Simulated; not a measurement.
**Charge state 0 of Zn_i (6-fold void) in ZnSe (F-43m)**

Aim: the structure, spin and electronic states of Zn_i (6-fold void) in ZnSe (F-43m) with charge 0. The model is a cell of 54 host atoms with 1 Zn put in.

Program: an electronic-structure code. Level of theory: plane-wave PAW DFT, r2SCAN; relaxation and single points of a defect supercell. Results are calculated unless marked as measured.

**1. The starting structure**

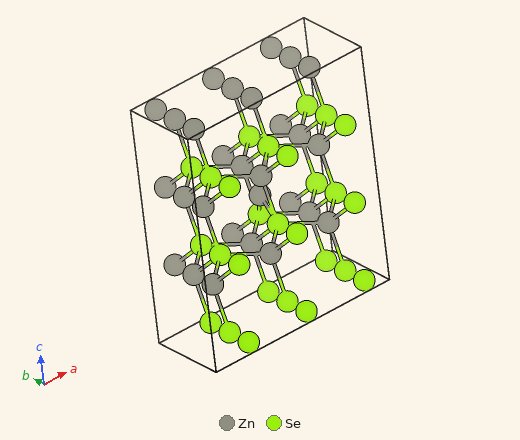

The starting structure, seen slightly off an axis (zinc grey, selenium green). Bonds to atoms that aren't drawn are left out.

The cell holds 55 atoms: 28 Zn and 27 Se. Its edges and angles: a = 12.017 Å, b = 12.017 Å, c = 12.017 Å, α = 60.0°, β = 60.0°, γ = 60.0°. It derives from ZnSe (space group F-43m). Nearest the centre at fractional (0.708, 0.208, 0.875): Zn55 at 0.00 Å, Zn37 at 2.35 Å, Se42 at 2.35 Å, Zn47 at 2.35 Å, Se38 at 2.35 Å, Zn43 at 2.35 Å, Se48 at 2.35 Å, Se20 at 3.68 Å.

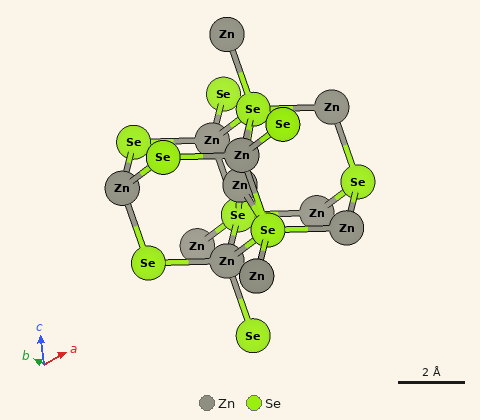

The atoms within 5 Å of the centre.

Structure file:

```xyz
55
Lattice="0.0000 8.4973 8.4973 8.4973 0.0000 8.4973 8.4973 8.4973 0.0000" Properties=species:S:1:pos:R:3 pbc="T T T"
Zn    0.0000    0.0000    0.0000
Se    1.4162    1.4162    1.4162
Zn    2.8324    2.8324    0.0000
Se    4.2487    4.2487    1.4162
Zn    5.6649    5.6649    0.0000
Se    7.0811    7.0811    1.4162
Zn    2.8324    0.0000    2.8324
Se    4.2487    1.4162    4.2487
Zn    5.6649    2.8324    2.8324
Se    7.0811    4.2487    4.2487
Zn    8.4973    5.6649    2.8324
Se    9.9135    7.0811    4.2487
Zn    5.6649    0.0000    5.6649
Se    7.0811    1.4162    7.0811
Zn    8.4973    2.8324    5.6649
Se    9.9135    4.2487    7.0811
Zn   11.3298    5.6649    5.6649
Se   12.7460    7.0811    7.0811
Zn    0.0000    2.8324    2.8324
Se    1.4162    4.2487    4.2487
Zn    2.8324    5.6649    2.8324
Se    4.2487    7.0811    4.2487
Zn    5.6649    8.4973    2.8324
Se    7.0811    9.9135    4.2487
Zn    2.8324    2.8324    5.6649
Se    4.2487    4.2487    7.0811
Zn    5.6649    5.6649    5.6649
Se    7.0811    7.0811    7.0811
Zn    8.4973    8.4973    5.6649
Se    9.9135    9.9135    7.0811
Zn    5.6649    2.8324    8.4973
Se    7.0811    4.2487    9.9135
Zn    8.4973    5.6649    8.4973
Se    9.9135    7.0811    9.9135
Zn   11.3298    8.4973    8.4973
Se   12.7460    9.9135    9.9135
Zn    0.0000    5.6649    5.6649
Se    1.4162    7.0811    7.0811
Zn    2.8324    8.4973    5.6649
Se    4.2487    9.9135    7.0811
Zn    5.6649   11.3298    5.6649
Se    7.0811   12.7460    7.0811
Zn    2.8324    5.6649    8.4973
Se    4.2487    7.0811    9.9135
Zn    5.6649    8.4973    8.4973
Se    7.0811    9.9135    9.9135
Zn    8.4973   11.3298    8.4973
Se    9.9135   12.7460    9.9135
Zn    5.6649    5.6649   11.3298
Se    7.0811    7.0811   12.7460
Zn    8.4973    8.4973   11.3298
Se    9.9135    9.9135   12.7460
Zn   11.3298   11.3298   11.3298
Se   12.7460   12.7460   12.7460
Zn    9.2054   13.4541    7.7892
```

The host's dielectric constants go in as inputs: 7.48 for the electrons alone, 10.54 with the ions, computed on the host (DFPT, PBEsol, on the r2SCAN cell), and a cell off the functional's own equilibrium shifts the ionic part.

The cell's shortest repeat is 12.0 Å.

**2. Relaxing the atoms, r2SCAN**

Each atom starts 0.05 Å or so off its site in a random direction: a symmetric start keeps its symmetry, and would miss off-centre moves and Jahn–Teller distortions. Forces are taken at one point at (¼, ¼, ¼).

Input file q0.relax/input.yaml:

```yaml
crystal:
  lattice:
    - [0.0, 2.8324425, 2.8324425]
    - [2.8324425, 0.0, 2.8324425]
    - [2.8324425, 2.8324425, 0.0]
  atoms:
    - { symbol: Zn, position: [0.0, 0.0, 0.0] }
    - { symbol: Se, position: [0.25, 0.25, 0.25] }
  supercell: [3, 3, 3]
  defects:
    - { interstitial: { symbol: Zn, position: [0.708333, 0.208333, 0.875] } }
basis:
  ecutwfc: 500
  xc_grid: 2
hamiltonian:
  xc: r2scan
  pseudopotentials: { kind: paw, paw: { folder: soft_1 } }
kpoints:
  mp_grid: { grid: [1, 1, 1], shift: [0.25, 0.25, 0.25] }
scf:
  occupations: { method: fixed }
  max_iter: 60
output:
  forces: true
  charged_corrections: { epsilon: 7.48, static_epsilon: 10.54 }
relax:
  f_tol: 0.02
  max_steps: 80
  random_displacement: { amplitude: 0.05, seed: 9880 }
checkpoint:
  write: "../q0.relax.run"
  compress: false
  write_wavefunctions: true
  write_every: 100000
```

On the command line:

```
$ dft run input.yaml --threads 32 --pin off --max-ram 56524MiB --backend cuda --events-out ev --progress --plain --runs-dir out --max-vram 78GiB
```

Log:

```text
[... repeated set-up lines and file paths are left out, and long positions are rounded to six places ...]
Engine: dft, aarch64-unknown-linux-gnu
[...]
Pseudopotential: Zn, paw, valence charge 12, recommended cutoff 500 eV (meta_gga), soft_1/Zn.paw
Pseudopotential: Se, paw, valence charge 16, recommended cutoff 500 eV (meta_gga), soft_1/Se.paw
Functional definition: r2SCAN
[...]
Crystal: 55 atoms, lattice volume = 1227.092 Å³
Basis set: ecut = 500 eV, 30923 PW (Γ), exchange–correlation on 180×180×180 points (8 copies of the dense FFT grid, shifted against one another)
Bands: 461, of which v1, the nominal top of the filled ones, is band 384 counted from 1 (383 counted from 0)
[...]
k-points: 1
[...]
Functional: x = r2scan, c = r2scan; τ floored in thin density (d = 2e-4 eV/Å³)
[...]
SCF iter  10: F=-241066.578943 eV  HF=-241066.578948 eV  |F-HF|=4.96e-6  |Δ(HF+E_count)|=   8.08e-6  Δρ=2.88e-5  dr2=5.01e-6  dr2_τ=6.88e-8  ethr=1.30e-9  ⟨swp⟩=4.0  Hψ=1599  notcnv=0
SCF 1 converged in 10 iterations: F = -241066.578943 eV  dr2 = 5.01e-6
[...]
relax step   1: F+E_penalty+E_count = -241066.57894263 eV  Δ(F+E_penalty+E_count) = +0.000e0 eV  max|allowed force component| = 1.827e0 eV/Å  Δτ_max = 0.0000 Å  (10 SCF iters, dr2 threshold 1.00e-5 eV [...]
[... the SCF cycles and remarks between the steps are left out from here to the last step ...]
relax step   9: F+E_penalty+E_count = -241068.51586498 eV  Δ(F+E_penalty+E_count) = +1.057e-3 eV  max|allowed force component| = 3.785e-2 eV/Å  Δτ_max = 0.0199 Å  (8 SCF iters, rejected (line search))
[...]
relax step  10: F+E_penalty+E_count = -241068.51783971 eV  Δ(F+E_penalty+E_count) = -9.175e-4 eV  max|allowed force component| = 8.893e-3 eV/Å  Δτ_max = 0.0096 Å  (8 SCF iters, accepted)
[...]
SCF 11 converged in 2 iterations: F = -241068.517840 eV  dr2 = 1.99e-9
[...]
SCF converged after 2 iterations
[...]
```

It took 11 s on 1 × NVIDIA GB200 with 32 threads of Arm Neoverse V2, shared host; peak memory 2.1 GiB.

Relaxation path:

```
step  energy less that of the first step (eV)  largest force component (eV/Å)
   1                                   0.0000                          1.8266
   2                                  -1.1734                          0.8665
   3                                  -1.4947                          0.4345
   4                                  -1.6379                          0.3113
   5                                  -1.7792                          0.2681
   6                                  -1.8844                          0.1509
   7                                  -1.9309                          0.0385
   8                                  -1.9380                          0.0254
   9                                  -1.9369                          0.0379
  10                                  -1.9389                          0.0089
```

Relaxation step 9 was tried and not accepted.

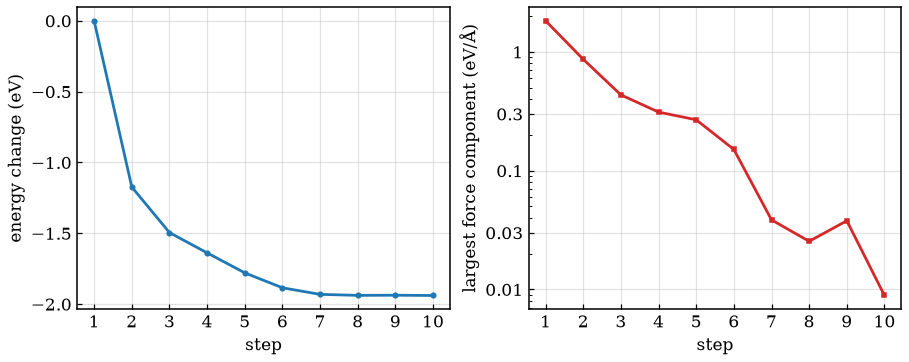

Energy and largest force along the relaxation.

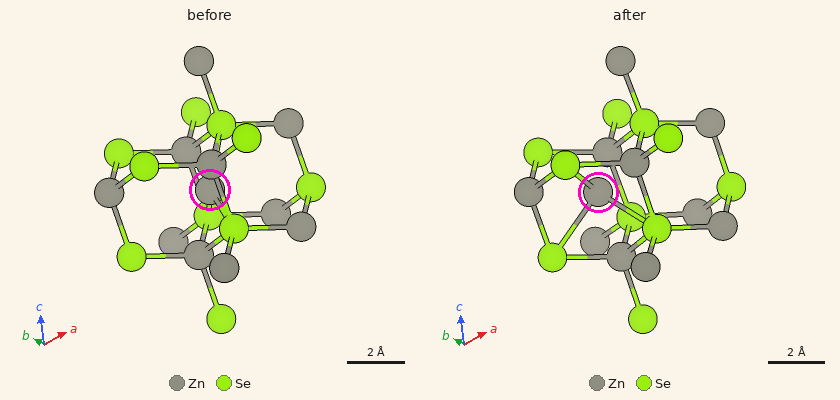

Before and after: the atoms that start within 5 Å of the centre. Zn55, which moves most, is ringed if it is among them.

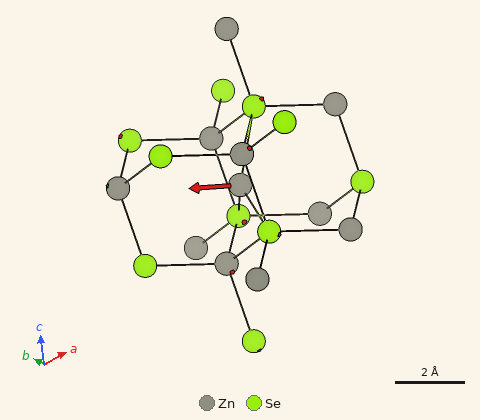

Displacements in the relaxation from the typed sites near the centre, scaled, the mean shift taken out; the longest in the cell stands for 1.22 Å.

The atoms that moved most (Å, from the sites as typed, ahead of the random displacement, the mean shift of all atoms taken out):

```
atom      dx      dy      dz  length
Zn55   0.639  -0.738  -0.737   1.224
Zn47  -0.064  -0.041   0.100   0.126
Se38  -0.040   0.118  -0.016   0.125
Zn37  -0.062   0.100  -0.042   0.125
Se48  -0.040  -0.017   0.116   0.124
Se26   0.099  -0.015  -0.015   0.101
Se42  -0.085   0.028   0.027   0.093
Zn25   0.069  -0.029  -0.029   0.080
```

The largest force component ends at 0.0089 eV/Å, within the tolerance of 0.02 eV/Å. The energy fell by 1.94 eV, counted from the randomly displaced start.

Neighbours of Zn55 at the end:

```
atom  distance (Å)
Zn43         2.493
Zn47         2.533
Zn37         2.533
Zn25         2.534
Se42         2.849
Se30         2.864
Se20         2.866
Se48         2.978
Se38         2.981
Se26         3.000
```

**3. Single point on the relaxed structure**

The relaxed structure is kept and the sampling changed to a 2×2×2 shifted mesh. This run also reports how far each state near the gap is spread.

The sampling is now a 2×2×2 shifted mesh.

Input file q0.point/input.yaml:

```yaml
crystal:
  checkpoint: "../q0.relax.run"
  host: checkpoint
basis:
  ecutwfc: 500
  xc_grid: 2
hamiltonian:
  xc: r2scan
  pseudopotentials: { kind: paw, paw: { folder: soft_1 } }
kpoints:
  mp_grid: { grid: [2, 2, 2], shift: [0.5, 0.5, 0.5] }
scf:
  occupations: { method: fermi_dirac, width: 0.01 }
  max_iter: 60
output:
  forces: true
  eigenvalues: true
  charged_corrections:
    epsilon: 7.48
    static_epsilon: 10.54
    defect_position: [0.708333, 0.208333, 0.875]
  eigenstates: { localisation: true }
  populations: true
  band_densities: [{ bands: [v1, v1] }, { bands: [c1, c1] }]
  write_density: true
  write_potential: true
  volumetric_format: npy
checkpoint:
  read: "../q0.relax.run"
  write: "../q0.point.run"
  compress: false
  write_wavefunctions: false
  write_every: 100000
```

Log:

```text
crystal.checkpoint: the structure is that of <dir>, a `relax` run, at its step 10: its result, under r2scan at a charge of 0 e; 55 atoms read, 0 with a starting moment; crystal.structure_sha256 for th [...]
[...]
Crystal: 55 atoms, lattice volume = 1227.092 Å³
Basis set: ecut = 500 eV, 30923 PW (Γ), exchange–correlation on 180×180×180 points (8 copies of the dense FFT grid, shifted against one another)
Bands: 461, of which v1, the nominal top of the filled ones, is band 384 counted from 1 (383 counted from 0)
[...]
SCF iter   2: F=—  HF=-241071.430082 eV  |F-HF|=—  |Δ(HF+E_count)|=   1.46e-2  Δρ=1.21e-3  dr2=2.63e-2  dr2_τ=1.60e-4  ethr=1.16e-5  ⟨swp⟩=3.2  Hψ=2621  notcnv=0
[...]
SCF iter   7: F=—  HF=-241071.426249 eV  |F-HF|=—  |Δ(HF+E_count)|=   7.54e-6  Δρ=2.16e-5  dr2=3.42e-6  dr2_τ=3.17e-8  ethr=1.51e-9  ⟨swp⟩=2.0  Hψ=2562  notcnv=0
SCF iter   8: F=—  HF=-241071.426248 eV  |F-HF|=—  |Δ(HF+E_count)|=   6.16e-7  Δρ=1.03e-5  dr2=7.42e-7  dr2_τ=9.25e-9  ethr=4.45e-10  ⟨swp⟩=3.0  Hψ=2466  notcnv=0
[...]
SCF 1 converged in 9 iterations: F = -241071.426248 eV  dr2 = 3.13e-8
[...]
SCF converged after 9 iterations
[...]
--- Löwdin populations: 55 sites ---
[...]
spilling = 0.006888 (of n_electrons = 768.000000)
--- Band densities, each state counted as filled ---
[...]
```

It took 6.2 s on 1 × NVIDIA GB200 with 32 threads; peak memory 2.7 GiB; 56 s of CPU time.

In the SCF lines HF is the Harris–Foulkes energy and dr2 the Hartree energy of the density residual, in eV; the loop may stop once dr2 is under the threshold and the program's other checks hold. Hψ counts applications of the Hamiltonian.

Under r2SCAN at a 2×2×2 shifted mesh the largest force component on this structure is 0.17 eV/Å, so it isn't at rest in these settings.

States next to the filling edge at the first k-point, on the run's own zero (eigenstates.tsv). The participation number counts the atoms that a state is spread over, of 55; bands count from 0.

```
spin  band  energy (eV)  occupation  participation  largest share on  share
both   378        5.726        2.00           37.2              Se40   0.04
both   379        5.926        2.00           42.5              Se52   0.03
both   380        5.926        2.00           42.5              Se26   0.03
both   381        6.334        2.00           41.4              Se52   0.03
both   382        6.335        2.00           41.3              Se14   0.03
both   383        7.914        2.00            9.8              Zn55   0.28
both   384        8.973        0.00           49.8              Zn55   0.04
both   385        9.322        0.00           38.6              Zn43   0.07
both   386        9.662        0.00           46.5              Zn29   0.03
both   387        9.709        0.00           27.7              Zn37   0.09
both   388        9.710        0.00           27.7              Zn25   0.09
```

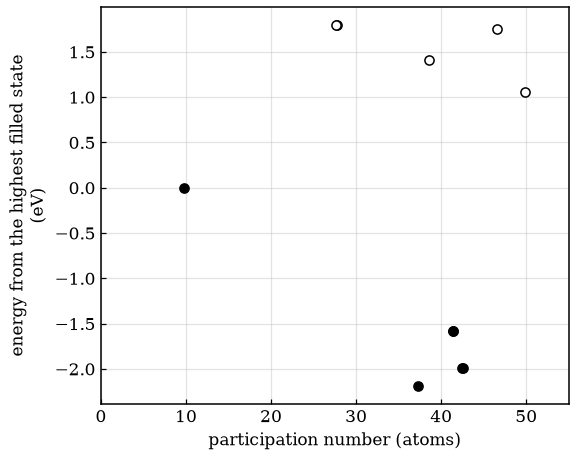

States next to the filling edge at the first k-point: energy against spread. Filled marks are occupied, open marks empty.

Under r2SCAN at the first k-point of a 2×2×2 shifted mesh, the highest filled state is spread over 10 of 55 atoms, and the lowest empty one, 1.06 eV above it, is spread over 50 of 55 atoms.

**4. What came out**

- charge: 0
- total moment: none, the run has no spin polarisation
- energy gained in the first finished relaxation of this state as set up: 1.94 eV, from the start as set up
- largest displacement from the places given at the start: 1.22 Å
- neighbours of Zn55: Zn 2.49, Zn 2.53, Zn 2.53, Zn 2.53, Se 2.85, Se 2.86, Se 2.87 Å
- highest filled state at the first k-point: spread over 10 of 55 atoms
- lowest empty state at the first k-point: 1.06 eV above it, spread over 50 of 55 atoms

What this shows: At charge 0 the cell relaxes by 1.94 eV from its start (a figure that depends in part on that start) in its first finished relaxation; after the last one (r2SCAN) atoms stand up to 1.22 Å from the places given at the start; at the first k-point the highest filled state is spread over 10 of 55 atoms and the lowest empty one lies 1.06 eV above it. place-levels (r2SCAN) holds charge 0 at 0 μB, and puts (+1/0) at 1.64 eV (no change of the lowest state) and (0/−1) at 1.86 eV (with band filling) above the valence top, with a gap of 1.86 eV. The energy fell by 1.939 eV from the randomly displaced start; against the sites as typed, Zn55 ends farthest off, by 1.22 Å, once the mean shift is taken out. Zn55 ends 1.22 Å from where it was put, so the defect's name tells the start alone. What this leaves open: r2SCAN makes the gap too small and tends to spread out bound carriers; force components of up to 0.17 eV/Å remain in a run at the final settings.

[Logs are printed without paths, hosts, clocks, repeated set-up lines and the standing remarks that a program may print on its own settings, such as how far it seeks lower states.]

[Hosts, paths, dates, database ids (printed as entryN), source tags and the programs' standing remarks are cut or masked in the printed files.]

[A defect's name tells the site on which it was built; relaxed atoms can leave that site.]

[For some hosts the program warned that the k-mesh of the response run may be too coarse for force constants and the static dielectric constant; such warnings are not shown here.]
